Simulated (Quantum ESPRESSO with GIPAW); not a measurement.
# Solid-state NMR of BaTiO3 by GIPAW

Aim: the magnetic shielding of every site in BaTiO3.

**The experiment.** The 137Ba shift is 391 ppm against aqueous Ba2+, in “NMR spectroscopy of electroceramics – Applications to lead-free perovskite oxides” (Groszewicz, Open Ceramics 5, 100083, 2021), quoting earlier work.

Main program and level: Quantum ESPRESSO with GIPAW 8.0dev (patched build); DFT, PBE, plane-wave PAW (pslibrary 1.0.0 recipes), scalar-relativistic, GIPAW; a patched development version of the program.

Most raw output is cut from this account.

**1. Starting point**

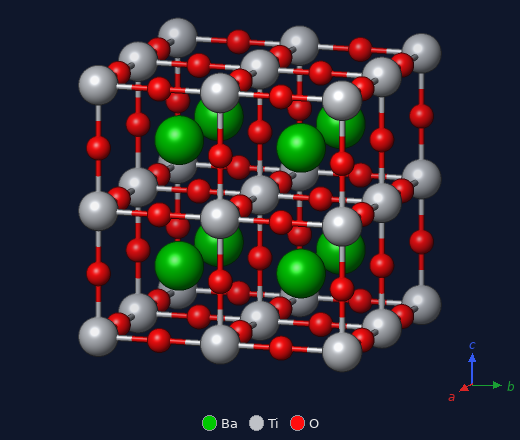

The starting structure, seen slightly off an axis (barium green, titanium light grey, oxygen red). 2×2×2 cells are drawn. Some periodic images of atoms are drawn too.

The cell is an entry of the Crystallography Open Database.

**2. Ground state**

First the ground state. The response equations take the occupied wavefunctions as exact, so conv_thr is set much tighter than for an energy. No empty states are asked for: the response is solved without them. The mesh has a spacing of 0.23 Å⁻¹ at most. The PAW files were made with ld1.x from the pslibrary 1.0.0 recipes, with GIPAW reconstruction switched on.

File scf.in:

```
&control
  calculation = 'scf'
  prefix = 'x'
  outdir = './tmp/'
  pseudo_dir = './'
/
&system
  ibrav = 0
  nat = 5
  ntyp = 3
  ecutwfc = 60
  ecutrho = 580
  nbnd = 20
/
&electrons
  conv_thr = 1.0d-10
  mixing_beta = 0.7
  electron_maxstep = 100
/
ATOMIC_SPECIES
  Ba 137.327 Ba.pbe-spn-kjpaw_psl.1.0.0-gipaw.UPF
  Ti 47.867 Ti.pbe-spn-kjpaw_psl.1.0.0-gipaw.UPF
  O 15.999 O.pbe-n-kjpaw_psl.1.0.0-gipaw.UPF
CELL_PARAMETERS angstrom
  4.00600000 0.00000000 0.00000000
  0.00000000 4.00600000 0.00000000
  0.00000000 0.00000000 4.00600000
ATOMIC_POSITIONS crystal
  Ba 0.50000000 0.50000000 0.50000000
  Ti 0.00000000 0.00000000 0.00000000
  O 0.00000000 0.00000000 0.50000000
  O 0.00000000 0.50000000 0.00000000
  O 0.50000000 0.00000000 0.00000000
K_POINTS automatic
  7 7 7 0 0 0
```

The run is started by

```
mpirun -np 4 pw.x -nk 4 -in scf.in > scf.out
```

Wall time 38 s (4 MPI ranks of Arm Neoverse V2, shared host); peak memory 0.8 GiB.

It converged in 30 cycles to an estimated accuracy of 7e-12 Ry, on 20 irreducible k-points.

**3. Shieldings**

A uniform field breaks periodicity, so gipaw.x applies it as a wave of small q and takes the limit. It solves for the first-order states, builds the induced current and gets the field at each nucleus by Biot–Savart; the PAW spheres add what the smooth waves miss near the nuclei. pawproj makes the reconstruction use the PAW data sets' own projectors.

File nmr.in:

```
&inputgipaw
  job = 'nmr'
  prefix = 'x'
  tmp_dir = './tmp/'
  restart_mode = 'from_scratch'
  verbosity = 'low'
  q_gipaw = 0.01
  spline_ps = .true.
  conv_threshold = 1.0d-11
  use_nmr_macroscopic_shape = .false.
  pawproj(1) = .true.
  pawproj(2) = .true.
  pawproj(3) = .true.
/
```

The run is started by

```
mpirun -np 4 gipaw.x -in nmr.in > nmr.out
```

Run time: 3.6 min. Hardware: 4 MPI ranks; peak memory 0.56 GiB.

The f-sum rule is met to 0.0090 of 41.7 (0.02 %). Converged shieldings require that this miss be small, but a small miss does not prove them. This build smooths some augmentation functions of the files as it reads them, which, it says, moves results; by how much was not measured here.

From the symmetric part of each tensor, with principal values σ11 ≤ σ22 ≤ σ33: σ_iso is their mean, the span is σ33 − σ11 and the skew 3(σ_iso − σ22)/span. (gipaw.x prints an anisotropy in another convention.)

```csv
site,atom no.,atoms in cell,σ_iso (ppm),span (ppm),skew
Ba,1,1,4835,0,-
Ti,2,1,-401,0,-
O,3,3,-355.2,485.9,1.00
```

The macroscopic shape term is switched off. For a spherical sample the valence susceptibility of this run would add about 4 ppm to every site, a rough estimate, since the susceptibility converges slowly and lacks part of the PAW terms. Differences within the crystal don't depend on it, but shieldings of different compounds can't be compared to better than a few ppm without it.

Ba and Ti sit on cubic site symmetry, where the tensor must be isotropic. An axis of order three or more runs through O, so two principal values coincide and the skew is ±1. In this run the largest span is that of O (site symmetry 4/mmm), with principal values -517.2, -517.2 and -31.3 ppm.

17O also has a quadrupolar coupling here. It is not given: on PAW files the efg job of this gipaw.x leaves out the augmentation charge of neighbouring atoms and can miss by tens of per cent.

**4. From shieldings to shifts**

Covalently bonded atoms count as neighbours within 1.18 times the sum of their radii. Otherwise a cation's neighbours lie within 1.2 times its shortest bond (1.3 for large cations, each anion's radius taken off where they differ), and an anion's are the cations that count it.

```csv
site,atom no.,atoms in cell,surroundings,bonds (Å),σ_iso (ppm)
Ba,1,1,BaO12,2.833,4835
Ti,2,1,TiO6,2.003,-401
O,3,3,bound to Ti2Ba4,2.00 to 2.83,-355.2
```

**5. Cost against result**

Each row names what was changed: another mesh tests the sampling of the zone; another functional shows how far the paramagnetic term hangs on the exchange-correlation form; another cutoff tests the basis.

Changes of σ_iso (ppm) against the run above (PBE, cutoffs 60 and 580 Ry, mesh 7×7×7, 17 min). Times are CPU times of pw.x and gipaw.x together, on 4 MPI ranks of Arm Neoverse V2, shared host; on a shared host they are rough. A run is marked as doubtful where the f-sum miss passes 0.015 electrons, or that much for each three atoms in larger cells (with Tl, Pb, Hg, Bi or Sn a third of that, or a mesh spacing over 0.26 Å⁻¹), or where the susceptibility is unphysically large.

```csv
run,CPU time,f-sum miss,Ba,Ti,O
mesh 9×9×9,32 min,0.0035,-0.5,-3.4,-2.8
LDA,17 min,0.0088,-100.0,-37.4,-25.6
cutoffs 40 and 480 Ry (coarse on purpose),7.6 min,0.020,+1.3,+21.5,+3.8
mesh 5×5×5 (marked),9.7 min,0.071,+1.3,+26.0,+23.0
Wu-Cohen,17 min,0.0087,-57.1,-7.4,-12.2
```

The largest move is -100.0 ppm, on Ba, from LDA.

**6. Comparison with the measured values**

Without a fitted line the measured shift still tests the calculation: for an exact theory σ + δ is one number for all compounds of a nucleus, up to the shape term, which is left out of σ and differs by some ppm between compounds.

```csv
"nucleus, site",σ_iso (ppm),measured δ (ppm),σ + δ (ppm),"σ + δ of other compounds, same level"
"137Ba, Ba",4835,391,5226,BaO 5176
```

**7. Results**

- 137Ba shielding without shape term: 4835 ppm
- 17O shielding without shape term: -355.2 ppm
- 47Ti shielding without shape term: -401 ppm

In words: 137Ba has one site (BaO12), with isotropic shielding 4835 ppm (shape term left out). A shift needs a reference, δ = σ_ref − σ, fixed on measured compounds; for 137Ba of this kind at this level too few were at hand, or they scattered too widely about a line, so none is given. For 137Ba, σ + δ is 5226 ppm here and 5176 ppm in BaO: with that reference and slope one the shift would be off by -50 ppm. Going to mesh 9×9×9 changes no isotropic shielding by more than 3.4 ppm, a first measure of the error left in that respect. A higher cutoff was not carried through on these files. The cheaper run with cutoffs 40 and 480 Ry takes about 45 % of the time and is off by 1.3 ppm on Ba, and by 21.5 ppm at most. The largest change with the functional is 100.0 ppm in absolute shielding; part of that drops out once each functional has its own reference line. Spin-orbit coupling is missing, which matters for Ba. The scalar-relativistic files are used with non-relativistic response operators, which weighs most on the heavy atoms' own shieldings. This build of gipaw.x prints that it is not audited and that its numbers are no references by themselves. It also reports spline_ps as false although the input sets it; why was not traced. pw.x warned of eigenvalues not converged in some cycles of 4 ground-state runs, which then met the threshold.

[Logs are printed without paths, hosts, clocks, repeated set-up lines and the standing remarks that a program may print on its own settings, such as how far it seeks lower states.]

[Hosts, paths, dates, database ids (printed as entryN), source tags and the programs' standing remarks are cut or masked in the printed files.]

[Where no reference line passes its bar on scatter, no shift is given, so a measured shift of this compound may stand uncompared.]
